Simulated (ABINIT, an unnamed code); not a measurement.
# NaHO (Cmcm): G0W0 with ABINIT, start to end, part 3 of 3

Wanted: ground state, empty states, screening and self-energy for NaHO (Cmcm).

ABINIT 10.8.3; LDA and many-body steps on it, plane waves. Known limits of the many-body steps: not at the basis limit; coarse k mesh.

So far. Step 4 (Empty states on the mesh, 4×4×4 mesh, 207 bands): On this mesh the gap is 2.901 eV. Step 5 (Screening, 4×4×4 mesh, 199 bands, screening to 217.7 eV): Local fields lower ε∞ by 7 %. On a Γ-centred mesh this coarse the value itself is usually too large, while a short band sum pulls it down.

## (6) Self-energy, 4×4×4 mesh, 199 bands, screening to 217.7 eV

The self-energy is evaluated for the states that the input lists, and the levels follow from it, in one-shot runs by the linearised quasiparticle equation.

This step: G0W0 on LDA, plane waves, norm-conserving pseudopotentials.

Contents of run.abi:

```
acell 3*1.0 Angstrom
rprim 
  1.684293693600 -5.451258420600 0.000000000000
  1.684293693600 5.451258420600 0.000000000000
  0.000000000000 0.000000000000 3.353144600000
ntypat 3
znucl 11 1 8
natom 6
typat 1 1 2 2 3 3
xred 
  0.339311000000 0.660689000000 0.250000000000
  0.660689000000 0.339311000000 0.750000000000
  0.041956340000 0.958043660000 0.250000000000
  0.958043660000 0.041956340000 0.750000000000
  0.869525650000 0.130474350000 0.750000000000
  0.130474350000 0.869525650000 0.250000000000
pp_dirpath "pseudos"
pseudos "Na.upf, H.upf, O.upf"
ecut 38
ngkpt 4 4 4
nshiftk 1
shiftk 0 0 0
kptopt 1
chksymbreak 0
istwfk *1
occopt 1
irdwfk 1
optdriver 4
nband 199
gwcalctyp 0
ecutsigx 38
symsigma 1
nkptgw 1
kptgw 
  0.0000000000 0.0000000000 0.0000000000
bdgw 
  15 18
ecuteps 8
irdscr 1
ppmodel 1
indata_prefix "in"
outdata_prefix "out"
tmpdata_prefix "tmp"
fftgw 31
```

Started as:

```sh
OMP_NUM_THREADS=1 mpirun -n 8 abinit run.abi > log
```

Numbers of over 12 decimals in the logs are rounded to 6 here.

The log of the run:

```text
.Version 10.8.3 of ABINIT. v10.8.2 released Aug 2026.

 Symmetries : space group Cm c m (# 63); Bravais oC (1-face-center ortho.)
[... echo of the input left out ...]
== DATASET  1 ==================================================================
-   mpi_nproc: 8, omp_nthreads: 1 (-1 if OMP is not activated)

--- !DatasetInfo
iteration_state: {dtset: 1, }
dimensions: {natom: 6, nkpt: 21, mband: 199, nsppol: 1, nspinor: 1, nspden: 1, mpw: 4672, }
cutoff_energies: {ecut:  38.0, pawecutdg:  -1.0, }
electrons: {nelect:   3.20000000E+01, charge:   0.00000000E+00, occopt:   1.00000000E+00, tsmear:   1.00000000E-02, }

 SIGMA: Calculation of the GW corrections

 Based on a program developped by R.W. Godby, V. Olevano, G. Onida, and L. Reining.
 Incorporated in ABINIT by V. Olevano, G.-M. Rignanese, and M. Torrent.
.Using double precision arithmetic ; gwpc =  8

[... cell and pseudopotentials left out ...]
--------------------------------------------------------------------------------

 ==== K-mesh for the wavefunctions ====
 Number of points in the irreducible wedge :    21
[... list of points left out ...]
 Together with  8 symmetry operations and time-reversal symmetry
 yields    64 points in the full Brillouin Zone.

 ==== Q-mesh for screening function ====
 Number of points in the irreducible wedge :    21
[... list of points left out ...]
 Together with  8 symmetry operations and time-reversal symmetry
 yields    64 points in the full Brillouin Zone.

 vcoul_init : cutoff-mode = AUXILIARY_FUNCTION
 q-points for optical limit:   1
     1)      0.000010    0.000020    0.000030
 setmesh: FFT mesh size selected  =    36x   36x   36
          total number of points  =        46656

 Number of electrons calculated from density =   32.0000; Expected =   32.0000
 average of density, n =  0.077012
 r_s =    1.4581
 omega_plasma =   26.7691 [eV]

 === KS Band Gaps ===
  >>>> For spin  1
   Minimum direct gap =   2.9007 [eV], located at k-point      :   0.0000  0.0000  0.0000
   Fundamental gap    =   2.9007 [eV], Top of valence bands at :   0.0000  0.0000  0.0000
                                       Bottom of conduction at :   0.0000  0.0000  0.0000
 SIGMA fundamental parameters:
 PLASMON POLE MODEL  1
 number of plane-waves for SigmaX                 4649
 number of plane-waves for SigmaC and W            425
 number of plane-waves for wavefunctions          4649
 number of bands                                   199
 number of independent spin polarizations            1
 number of spinorial components                      1
 number of k-points in IBZ                          21
 number of q-points in IBZ                          21
 number of symmetry operations                       8
 number of k-points in BZ                           64
 number of q-points in BZ                           64
 number of frequencies for dSigma/dE                 9
 frequency step for dSigma/dE [eV]                0.25
 number of omega for Sigma on real axis              0
 max omega for Sigma on real axis  [eV]           0.00
 zcut for avoiding poles [eV]                     0.10

 EPSILON^-1 parameters (SCR file):
 dimension of the eps^-1 matrix on file            425
 dimension of the eps^-1 matrix used               425
 number of plane-waves for wavefunctions          4649
 number of bands                                   199
 number of q-points in IBZ                          21
 number of frequencies                               2
 number of real frequencies                          1
 number of imag frequencies                          1

 matrix elements of self-energy operator (all in [eV])

 Perturbative Calculation

--- !SelfEnergy_ee
iteration_state: {dtset: 1, }
kpoint     : [   0.000,    0.000,    0.000, ]
spin       : 1
KS_gap     :    2.901
QP_gap     :    5.988
Delta_QP_KS:    3.087
data: !SigmaeeData |
     Band     E0 <VxcDFT>   SigX SigC(E0)      Z dSigC/dE  Sig(E)    E-E0       E
       15  -0.572 -18.965 -25.232   3.999   0.787  -0.271 -20.749  -1.784  -2.356
       16  -0.368 -19.236 -25.341   3.942   0.786  -0.272 -20.936  -1.700  -2.069
       17   2.532 -10.210  -5.699  -2.904   0.863  -0.159  -8.823   1.387   3.919
       18   8.191  -9.728  -4.407  -3.386   0.867  -0.154  -8.050   1.678   9.869

== END DATASET(S) ==============================================================
================================================================================

 -outvars: echo values of variables after computation  --------
           etotal      0.0000000000E+00
            nband         199
             nkpt          21
          spgroup          63
 [... the other variables as echoed above ...]

 Calculation completed.
```

Numbers from this step:

| Quantity | Value |
| --- | --- |
| G0W0 gap on the points computed | 5.988 eV |
| starting gap on the mesh | 2.901 eV |
| k of the valence top | 0, 0, 0 |
| k of the conduction bottom | 0, 0, 0 |
| Z at the valence top | 0.786 |
| Z at the conduction bottom | 0.863 |
| least direct G0W0 gap on the computed points | 5.988 eV |

The gap on the mesh goes from 2.90 eV to 5.99 eV, a correction of +3.09 eV.

Limits: finite bands, cutoff and mesh; coarse k mesh. v1 is the top filled band, c1 the lowest empty one. The levels before and after the correction (eV, zero at the valence-band top of each column):

```tsv
	conduction bottom	valence top
Kohn-Sham	2.90	0.00
G0W0	5.99	0.00
```

```tsv
	level	energy (eV)
Kohn-Sham	Γ v2	-0.204
Kohn-Sham	Γ v1	0.000
Kohn-Sham	Γ c1	2.901
Kohn-Sham	Γ c2	8.560
G0W0	Γ v2	-0.287
G0W0	Γ v1	0.000
G0W0	Γ c1	5.988
G0W0	Γ c2	11.938
```

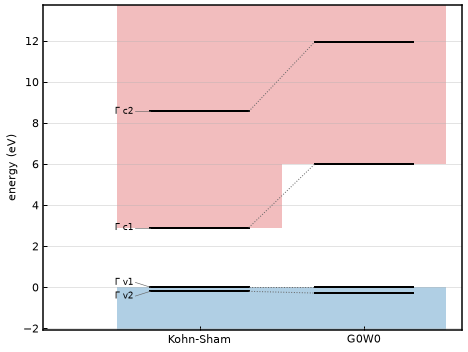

Levels before and after the correction. Shaded: valence and conduction bands.

## (8) Summary of results

- LDA gap: 2.90 eV, direct
- G0W0 gap on the mesh: 5.99 eV
- GW settings: 4×4×4 mesh, 199 bands, screening to 217.7 eV, Godby-Needs plasmon pole
- known limits: not at the basis limit; coarse k mesh

What this shows: G0W0 moves the gap on the mesh from 2.90 eV to 5.99 eV (+3.09 eV), with Z of 0.79 and 0.86 at the edges. Local fields lower the RPA ε∞ on this mesh from 2.63 to 2.45; a Γ-centred mesh this coarse tends to raise both, most where the direct gap is narrow, while a short band sum lowers them. Only 1 of the mesh's irreducible points was corrected, so a valley elsewhere could overtake. Bands and cutoff are finite, so the gap is not at the basis limit. The miss can reach some tenths of an eV and take either sign; the mesh is an error of its own. In the G0W0 run levels were corrected at 1 k point alone, so a gap called «on the mesh» is the least over those, and an edge elsewhere would be missed. The 4×4×4 mesh is coarse for this cell, which bears on the long-range parts of exchange and screening.

[Paths, hosts, dates, memory and timing lines, banners, echoed tables and standing remarks are left out of the program output.]

[Logs are printed without paths, hosts, clocks, repeated set-up lines and the standing remarks that a program may print on its own settings, such as how far it seeks lower states.]

[Runs of the session that timed out or met a known fault of the program may be left out.]

[Hosts, paths, dates, database ids (printed as entryN), source tags and the programs' standing remarks are cut or masked in the printed files.]

[G0W0 gaps are taken among the corrected bands and points alone; a level outside them can change the order at an edge.]

[Where the unnamed code stands beside ABINIT at settings called matched, ABINIT's density can come from a denser mesh and the files from another edition; pairs whose starting gaps differed by over 0.03 eV were left out, so agreement reads better than it is.]
